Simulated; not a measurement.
# How the lattice of CaZn takes up heat

CaZn, cubic, space group Pm3̄m (No. 221), with a = 3.543 Å. The phonons behind the curve were computed with LDA by density-functional perturbation theory on 3 × 3 × 3 wavevectors (a plane-wave cutoff of 420 eV and 12 × 12 × 12 k-points), at the computed lattice constants.

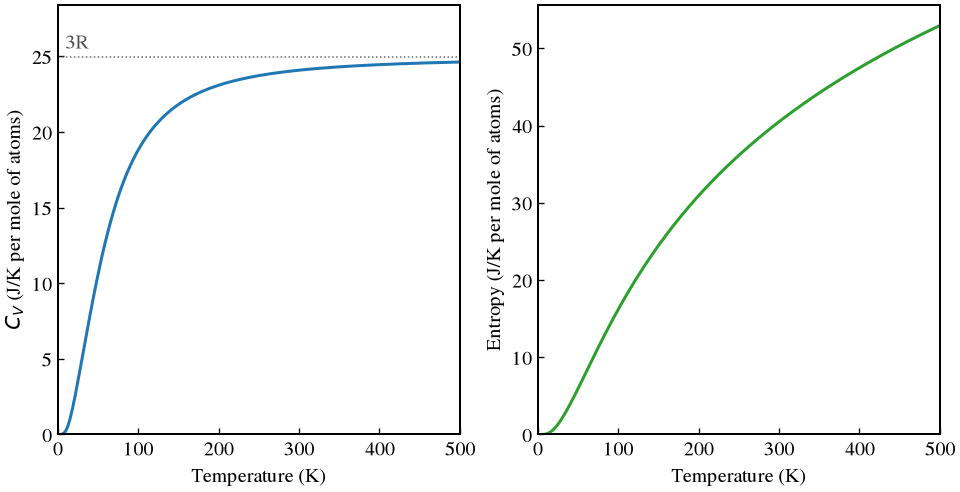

At 300 K the heat capacity is 24.1 J/K per mole of atoms, 97 % of the classical 3R = 24.9. It passes half of the classical value at 58 K. The highest phonon frequency is 202 cm⁻¹, which corresponds to 291 K: far below that temperature the stiffest modes are hardly excited. The vibrational entropy at 300 K is 40.5 J/K per mole of atoms. All of this is harmonic, at constant volume.

Whether CaZn takes this structure at room conditions isn't tested here.

Measured cost: 2.3 min on 2 threads of Intel Xeon Platinum 8488C (Sapphire Rapids), shared host (DFPT phonons, LDA, CaZn, 2 atoms, k-mesh 12×12×12, cutoff 420 eV, q-mesh 3×3×3).
